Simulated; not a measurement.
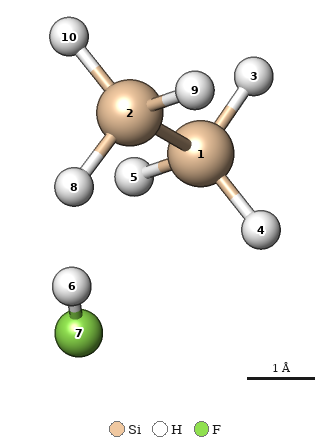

The starting structure (ball-and-stick view, seen at a tilt; atoms are numbered from 1 in the order of the input). Bond lengths as drawn: F–H 0.93 Å, H–Si 1.48 to 1.50 Å and Si–Si 2.34 Å.

# Si2H7F: nudged elastic band

System: Si2H7F.
Method: RKS PBE0-D4/def2-SVP.

Figures and captions count atoms from 1; the log counts them from 0 in places.

**Input file**
```yaml
crystal:
  periodic: [false, false, false]
  atoms:
    - {symbol: Si, position_ang: [-1.160892, 0.241677, -0.685177]}
    - {symbol: Si, position_ang: [0.682283, -1.060786, -0.061536]}
    - {symbol: H, position_ang: [-1.969832, -0.548666, -1.651923]}
    - {symbol: H, position_ang: [-1.991120, 0.556286, 0.504180]}
    - {symbol: H, position_ang: [-0.704992, 1.493888, -1.338592]}
    - {symbol: H, position_ang: [1.095900, 1.270198, 1.401397]}
    - {symbol: F, position_ang: [0.691634, 2.092254, 1.541729]}
    - {symbol: H, position_ang: [1.564669, -0.336009, 0.910097]}
    - {symbol: H, position_ang: [0.258482, -2.315319, 0.612533]}
    - {symbol: H, position_ang: [1.533869, -1.393623, -1.232806]}
basis:
  gaussian: {orbitals: def2-SVP}
hamiltonian: {xc: pbe0, dispersion: d4}
neb:
  images: 5
  climbing: true
  max_iterations: 40
  initial_path: idpp
  final_atoms:
    - {symbol: Si, position_ang: [-1.595261, 1.395892, -0.409500]}
    - {symbol: Si, position_ang: [1.570023, -1.410266, 0.385387]}
    - {symbol: H, position_ang: [-1.086988, 0.043794, -0.742034]}
    - {symbol: H, position_ang: [-2.922663, 1.304982, 0.242308]}
    - {symbol: H, position_ang: [-1.664828, 2.237487, -1.626878]}
    - {symbol: H, position_ang: [1.510785, -0.078323, 1.036702]}
    - {symbol: F, position_ang: [-0.575679, 2.078491, 0.617033]}
    - {symbol: H, position_ang: [2.772510, -2.145128, 0.854030]}
    - {symbol: H, position_ang: [0.352167, -2.187038, 0.731320]}
    - {symbol: H, position_ang: [1.639934, -1.239991, -1.088467]}
```

Command:
```bash
dft run in.yaml --threads 4 --pin off --events-out ev --progress --plain --max-ram 9574MiB
```

**Log**
```
Functional definition: PBE0
  name "PBE0"
  cite "Adamo & Barone, J. Chem. Phys. 110, 6158 (1999) doi:10.1063/1.478522"
  cite "Perdew, Burke & Ernzerhof, Phys. Rev. Lett. 77, 3865 (1996) doi:10.1103/PhysRevLett.77.3865"
  parent pbe
  parameter a = 0.25
  parameter kappa = 0.804
  parameter beta = 0.06672455060314922
  exchange = (1 - a)*pbe_x(kappa = kappa, mu = beta*pi^2/3) + a*exact_x
  correlation = pbe_c(beta = beta)
876 factors; integrals over basis functions are off by at most 3.2e-4 eV
mean field evaluation 1: about -18567.6438 eV, gradient 2.9e1 eV
mean field evaluation 2: about -18567.1938 eV, gradient 3.6e1 eV
mean field evaluation 4: about -18568.9942 eV, gradient 2.4e-1 eV
mean field evaluation 8: about -18568.9991 eV, gradient 9.3e-4 eV
mean field -18568.99905186 eV, -682.3981286364 hartree, gradient 3.7e-5 eV, S^2 0.000000; 0 other end points of the search recorded, 0 dependent functions left out
the calculation of the forces begins
reference -18568.99907726 eV, -682.3981295696 hartree; 22, 22 occupied and 63, 63 virtual orbitals, 876 factors
871 factors; integrals over basis functions are off by at most 8.8e-4 eV
mean field evaluation 16: about -18570.0164 eV, gradient 3.6e-1 eV
mean field -18570.01314060 eV, -682.4353957100 hartree, gradient 2.8e-5 eV, S^2 0.000000; 0 other end points of the search recorded, 0 dependent functions left out
[... from here on the field's lines of each further geometry are left out, up to the last ...]
WARN: NEB end point (image 0): max|allowed force component| = 1.284e-1 eV/Å (the criterion of neb.relax_end_points is 1.000e-2). That is over neb.f_tol: it is no minimum, so the barrier can be far off. Relax it first
WARN: NEB end point (image 6): max|allowed force component| = 6.179e-1 eV/Å (the criterion of neb.relax_end_points is 1.000e-2). That is over neb.f_tol: it is no minimum, so the barrier can be far off. Relax it first
NEB iter   1: max|band force component| = 5.261e0 eV/Å  barrier→ = 5.2409 eV  barrier← = 6.2296 eV  Δτ_max = 0.2000 Å  (163 SCF iters)
NEB iter   2: max|band force component| = 4.261e0 eV/Å  barrier→ = 3.7403 eV  barrier← = 4.7291 eV  Δτ_max = 0.2000 Å  (137 SCF iters)
NEB iter   3: max|band force component| = 1.629e1 eV/Å  barrier→ = 2.6569 eV  barrier← = 3.6456 eV  Δτ_max = 0.1021 Å  (134 SCF iters)
NEB iter   4: max|band force component| = 1.911e0 eV/Å  barrier→ = 2.2655 eV  barrier← = 3.2542 eV  Δτ_max = 0.2000 Å  (119 SCF iters)
NEB iter   5: max|band force component| = 1.146e0 eV/Å  barrier→ = 1.5831 eV  barrier← = 2.5718 eV  Δτ_max = 0.2000 Å  (123 SCF iters)
NEB iter   6: max|band force component| = 1.534e0 eV/Å  barrier→ = 1.1339 eV  barrier← = 2.1226 eV  Δτ_max = 0.0998 Å  (119 SCF iters)
NEB iter   7: max|band force component| = 1.527e0 eV/Å  barrier→ = 0.9301 eV  barrier← = 1.9188 eV  CI = image 3  Δτ_max = 0.2000 Å  (115 SCF iters)
NEB iter   8: max|band force component| = 2.344e0 eV/Å  barrier→ = 1.5040 eV  barrier← = 2.4927 eV  CI = image 3  Δτ_max = 0.1986 Å  (116 SCF iters)
NEB iter   9: max|band force component| = 1.067e0 eV/Å  barrier→ = 1.5607 eV  barrier← = 2.5494 eV  CI = image 3  Δτ_max = 0.1264 Å  (117 SCF iters)
NEB iter  10: max|band force component| = 5.649e-1 eV/Å  barrier→ = 1.5844 eV  barrier← = 2.5731 eV  CI = image 3  Δτ_max = 0.0479 Å  (113 SCF iters)
NEB iter  11: max|band force component| = 1.251e-1 eV/Å  barrier→ = 1.5644 eV  barrier← = 2.5531 eV  CI = image 3  Δτ_max = 0.0128 Å  (114 SCF iters)
the calculation of the forces begins
reference -18567.58409997 eV, -682.3461301134 hartree; 22, 22 occupied and 63, 63 virtual orbitals, 876 factors
these checks for a lower state are left out or cut short: stability, starts, cluster_reference, orbital_swaps, neighbouring_geometries, increment
876 factors; integrals over basis functions are off by at most 8.4e-4 eV
mean field -18568.70880671 eV, -682.3874623236 hartree, gradient 1.2e-6 eV, S^2 0.000000; 0 other end points of the search recorded, 0 dependent functions left out
the calculation of the forces begins
reference -18568.70883395 eV, -682.3874633247 hartree; 22, 22 occupied and 63, 63 virtual orbitals, 876 factors
NEB iter  12: max|band force component| = 3.798e-2 eV/Å  barrier→ = 1.5633 eV  barrier← = 2.5520 eV  CI = image 3  CI's point: of a kind that is not told: the force calls were inconclusive, a negative curvature could not be distinguished from the path's own, the only one lies far off the path, or fixed occupations may fill a level only in part  Δτ_max = 0.0000 Å  (786 SCF iters)
```

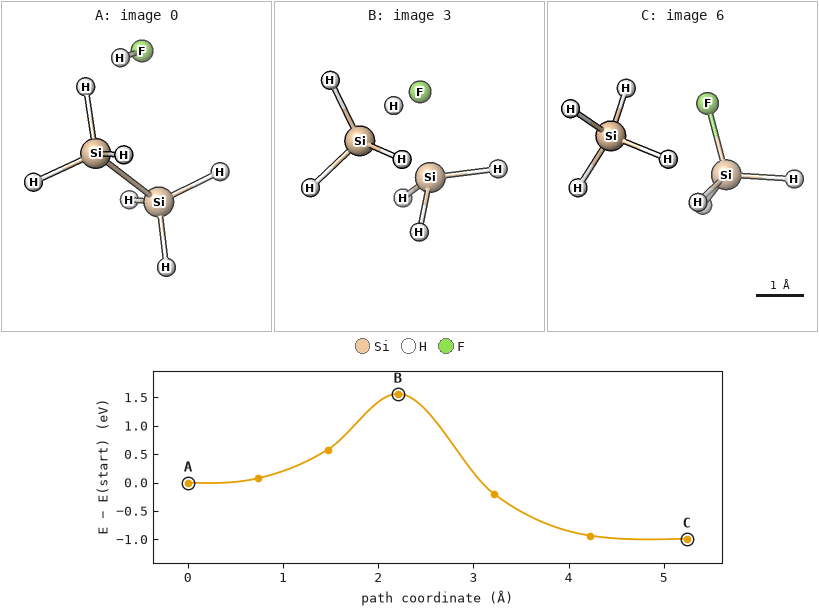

Images of the last band (counted from 0; ball-and-stick, seen at a tilt) above the energy along the path; the line is a cubic interpolation that uses the forces. The highest image is number 3, 1.563 eV above the start and 2.552 eV above the end (the climbing image); the end lies 0.989 eV below the start. The path is 5.24 Å long. The band converged in 12 iterations. The end points carry forces over 0.1 eV/Å, so they aren't fully relaxed minima and the barriers are approximate.

```
Total energy: -18567.57357644 eV, -682.3457433806 hartree
Atom 0 at    -0.957744     0.726440    -0.298045 Å, force     0.012590     0.019542     0.018178 eV/Å
Atom 1 at     0.934925    -0.995466     0.146950 Å, force    -0.006148    -0.023810    -0.016913 eV/Å
Atom 2 at    -1.253531    -0.506341    -1.126307 Å, force     0.005833    -0.014219    -0.002998 eV/Å
Atom 3 at    -2.129092     0.803882     0.613275 Å, force     0.002670     0.000097     0.004692 eV/Å
Atom 4 at    -0.788738     1.785070    -1.327350 Å, force     0.005076     0.001482     0.001647 eV/Å
Atom 5 at     0.543337     0.676875     0.717181 Å, force    -0.002025     0.050461     0.023552 eV/Å
Atom 6 at     0.105143     1.759174     0.956279 Å, force    -0.010748    -0.035766    -0.024552 eV/Å
Atom 7 at     2.165279    -0.987183     1.006335 Å, force    -0.008325     0.006408    -0.002545 eV/Å
Atom 8 at     0.040761    -2.102963     0.589992 Å, force    -0.000508    -0.002546     0.000993 eV/Å
Atom 9 at     1.339660    -1.159588    -1.278409 Å, force     0.001584    -0.001648    -0.002054 eV/Å
Dipole moment:     0.009171    -0.171921    -0.079758 e Å
```

**The last band as extended XYZ (Å, eV, eV/Å)**
```
10
Properties=species:S:1:pos:R:3:forces:R:3 image=0 energy=-18569.13683
Si   -1.1609    0.2417   -0.6852    0.0938   0.0272   0.0790
Si    0.6823   -1.0608   -0.0615   -0.0294   0.0499   0.0045
H    -1.9698   -0.5487   -1.6519   -0.0709  -0.0769  -0.0881
H    -1.9911    0.5563    0.5042   -0.0688   0.0259   0.1152
H    -0.7050    1.4939   -1.3386    0.0511   0.1131  -0.0575
H     1.0959    1.2702    1.4014    0.0008   0.0780   0.0403
F     0.6916    2.0923    1.5417   -0.0419  -0.1284  -0.0940
H     1.5647   -0.3360    0.9101    0.0418   0.0700   0.0639
H     0.2585   -2.3153    0.6125   -0.0524  -0.1257   0.0609
H     1.5339   -1.3936   -1.2328    0.0759  -0.0332  -0.1242
10
Properties=species:S:1:pos:R:3:forces:R:3 image=1 energy=-18569.06177
Si   -1.0566    0.3733   -0.5448   -0.0433  -0.0749  -0.0677
Si    0.7412   -1.0450   -0.0129   -0.0491  -0.0195  -0.0442
H    -1.7661   -0.5348   -1.4961   -0.1563   0.0313  -0.0922
H    -1.9587    0.6688    0.6037    0.0368  -0.0413  -0.0008
H    -0.6608    1.6147   -1.2675    0.0333  -0.0449   0.0055
H     0.8830    1.1508    1.1934    0.1437   0.0750   0.1379
F     0.4217    1.9508    1.2750    0.0619   0.0449   0.0658
H     1.7762   -0.5419    0.9619   -0.1261   0.1467  -0.0138
H     0.1626   -2.2892    0.5741    0.0522  -0.0570   0.0012
H     1.4573   -1.3477   -1.2868    0.0470  -0.0603   0.0083
10
Properties=species:S:1:pos:R:3:forces:R:3 image=2 energy=-18568.55751
Si   -0.9815    0.5083   -0.4242   -0.0460  -0.3428  -0.2042
Si    0.8235   -1.0149    0.0594   -0.1682  -0.0362  -0.1357
H    -1.4855   -0.5681   -1.3182   -0.3378  -0.1041  -0.2854
H    -2.0198    0.7560    0.6186    0.1603  -0.0821   0.0017
H    -0.7144    1.7102   -1.2675    0.1085  -0.1228   0.0809
H     0.6329    1.0003    0.9426    0.1379   0.4788   0.3366
F     0.3233    1.8645    1.1624    0.3104   0.1900   0.3120
H     2.0064   -0.8275    0.9768   -0.2380   0.2634  -0.0327
H     0.0556   -2.1882    0.5624    0.0348  -0.1233  -0.0341
H     1.3595   -1.2407   -1.3122    0.0380  -0.1210  -0.0391
10
Properties=species:S:1:pos:R:3:forces:R:3 image=3 energy=-18567.57355
Si   -0.9577    0.7264   -0.2980    0.0126   0.0195   0.0182
Si    0.9349   -0.9955    0.1469   -0.0061  -0.0238  -0.0169
H    -1.2535   -0.5063   -1.1263    0.0058  -0.0142  -0.0030
H    -2.1291    0.8039    0.6133    0.0027   0.0001   0.0047
H    -0.7887    1.7851   -1.3274    0.0051   0.0015   0.0016
H     0.5433    0.6769    0.7172   -0.0020   0.0505   0.0236
F     0.1051    1.7592    0.9563   -0.0107  -0.0358  -0.0246
H     2.1653   -0.9872    1.0063   -0.0083   0.0064  -0.0025
H     0.0408   -2.1030    0.5900   -0.0005  -0.0025   0.0010
H     1.3397   -1.1596   -1.2784    0.0016  -0.0016  -0.0021
10
Properties=species:S:1:pos:R:3:forces:R:3 image=4 energy=-18569.33483
Si   -1.1533    1.0401   -0.2772   -0.2258   0.4254   0.0559
Si    1.1454   -1.1005    0.2418    0.2822  -0.1469   0.1229
H    -1.0095   -0.3393   -0.8753    0.3270   0.2156   0.3318
H    -2.3991    0.9305    0.5085   -0.3661   0.1720  -0.1317
H    -1.0479    1.9225   -1.4566   -0.3438   0.1938  -0.1747
H     0.7594    0.2723    0.6668    0.2819  -0.5377  -0.0706
F    -0.1650    1.8205    0.7942   -0.3896   0.0800  -0.2342
H     2.3950   -1.2923    1.0130    0.3057  -0.4135   0.0048
H     0.0943   -2.0941    0.6176    0.0728   0.0112   0.0354
H     1.3808   -1.1597   -1.2329    0.0557   0.0001   0.0606
10
Properties=species:S:1:pos:R:3:forces:R:3 image=5 energy=-18570.07127
Si   -1.3880    1.2227   -0.3508   -0.0572   0.0453  -0.0172
Si    1.3598   -1.2385    0.3237    0.0569  -0.0374   0.0209
H    -0.9514   -0.1478   -0.7420    0.0143   0.0502   0.0340
H    -2.7036    1.1349    0.3334   -0.0812   0.0545  -0.0461
H    -1.4102    2.0867   -1.5589   -0.0966   0.0447  -0.0265
H     1.0755    0.1329    0.8208    0.0842  -0.0355   0.0414
F    -0.3366    1.8853    0.7005   -0.0491   0.0179  -0.0264
H     2.6198   -1.7165    0.9586    0.0598  -0.1136  -0.0151
H     0.2264   -2.1463    0.6779    0.0351  -0.0127   0.0161
H     1.5084   -1.2134   -1.1634    0.0338  -0.0133   0.0188
10
Properties=species:S:1:pos:R:3:forces:R:3 image=6 energy=-18570.12554
Si   -1.6086    1.3742   -0.4302   -0.4560  -0.3041  -0.4563
Si    1.5836   -1.3891    0.4061   -0.0068   0.0131   0.0016
H    -1.0840    0.0246   -0.7472    0.0353  -0.1447  -0.0481
H    -2.9378    1.2751    0.2167   -0.1447  -0.0256   0.0361
H    -1.6818    2.2031   -1.6560   -0.0294   0.0595  -0.1360
H     1.5069   -0.0516    1.0441   -0.0202   0.1460   0.0609
F    -0.6011    2.0780    0.5941    0.6179   0.3913   0.6090
H     2.7919   -2.1062    0.8872    0.1212  -0.0703   0.0492
H     0.3728   -2.1758    0.7542   -0.1241  -0.0806   0.0346
H     1.6583   -1.2325   -1.0690    0.0069   0.0154  -0.1510
```

**Key numbers**

```tsv
quantity	value
outcome	converged
highest image above the start	1.563 eV
highest image above the end	2.552 eV
dipole moment (one image of the band)	0.91 D
hardware	4 threads of Arm Neoverse V1, 23 GiB of memory available, shared host
wall time	70 s (CPU time 4.2 min)
peak memory	0.44 GiB
```
